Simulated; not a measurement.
# Atomic motion in the optical modes of Li

Li, hexagonal, space group P6₃/mmc (No. 194). The arrows show how the atoms move in three of the vibrations at the zone centre; half a period later all arrows turn round. Modes computed with LDA from force constants that density-functional perturbation theory gave on 4 × 4 × 1 wavevectors (a plane-wave cutoff of 420 eV and 16 × 16 × 4 k-points), at the computed lattice constants.

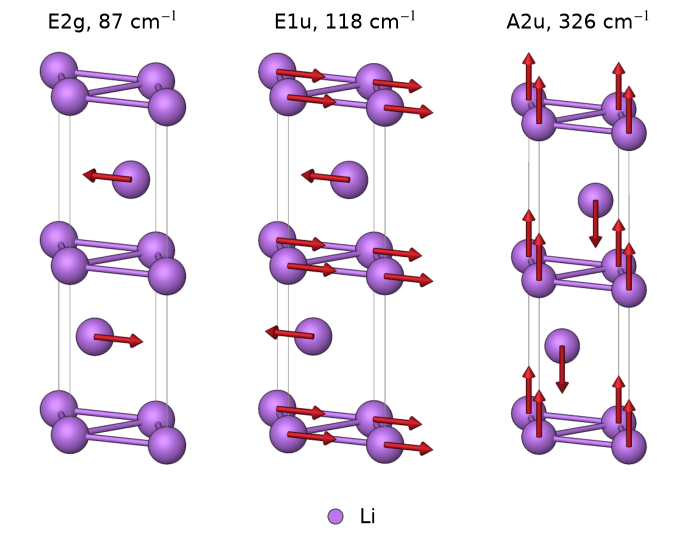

- The E2g mode at 87 cm⁻¹ is twofold, so the motion can also point elsewhere.
- The E1u mode at 118 cm⁻¹ is twofold, so the motion can also point elsewhere.
- The A2u mode at 326 cm⁻¹.

This is not the usual form of Li, which has the space group Im3̄m.

Cost of the run (DFPT phonons, LDA, Li, 4 atoms, k-mesh 16×16×4, cutoff 420 eV, q-mesh 4×4×1): 3.2 min of wall time on 2 threads of AMD EPYC 7R43 (Zen 3), shared host.
